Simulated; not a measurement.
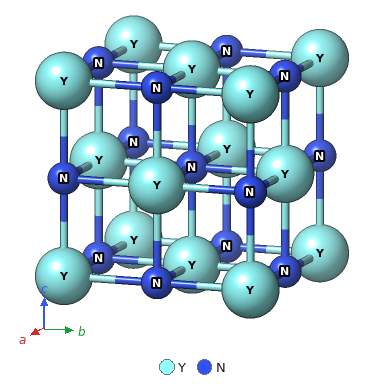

System: YN, space group Fm-3m (No. 225). The picture shows the conventional cell.

Starting cell:
```
CELL_PARAMETERS angstrom
0.00000 2.43850 2.43850
2.43850 0.00000 2.43850
2.43850 2.43850 0.00000
ATOMIC_POSITIONS crystal
Y 0.00000 0.00000 0.00000
N 0.50000 0.50000 0.50000
```

Method: all-electron LAPW DFT, no spin polarisation; energies at scaled volumes of the given cell, shape and fractions fixed, counted from the fit's minimum, third-order Birch-Murnaghan fit. Level: LDA. Hubbard U: Y d 2 eV.

k mesh 9×9×9; occupations Fermi–Dirac; smearing width 0.1 eV; potentials all electron LAPW, scalar relativistic; program settings basis error eV/atom 0.0005.

Predict the energy and pressure against volume. The volume takes the values 13.63, 13.92, 14.21, 14.50, 14.79, 15.08, 15.37 Å³/atom.

A third-order Birch–Murnaghan fit gives V0 = 14.26 Å³/atom, B0 = 173 GPa and B′ = 4.2. The energy is 16.44 meV/atom at volume 13.63 Å³/atom and 40.62 meV/atom at 15.37 Å³/atom; the lowest computed point is at volume 14.21 Å³/atom (0.11 meV/atom). The pressure falls from 8.65 GPa at volume 13.63 Å³/atom to −11.02 GPa at 15.37 Å³/atom, and changes sign near 14.27 Å³/atom.

| volume (Å³/atom) | energy (meV/atom) | pressure (GPa) |
| --- | --- | --- |
| 13.63 | 16.44 | 8.65 |
| 13.92 | 4.66 | 4.44 |
| 14.21 | 0.11 | 0.66 |
| 14.50 | 2.05 | −2.74 |
| 14.79 | 9.83 | −5.80 |
| 15.08 | 22.86 | −8.55 |
| 15.37 | 40.62 | −11.02 |

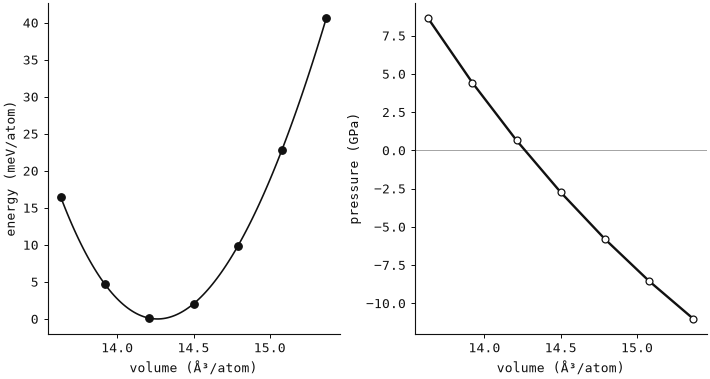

The LDA+U equation of state behind this (2 atoms in its input) took 19 s (wall time) on one thread of AMD EPYC 9R45 (Zen 5). The host was shared, and the program was a development build.
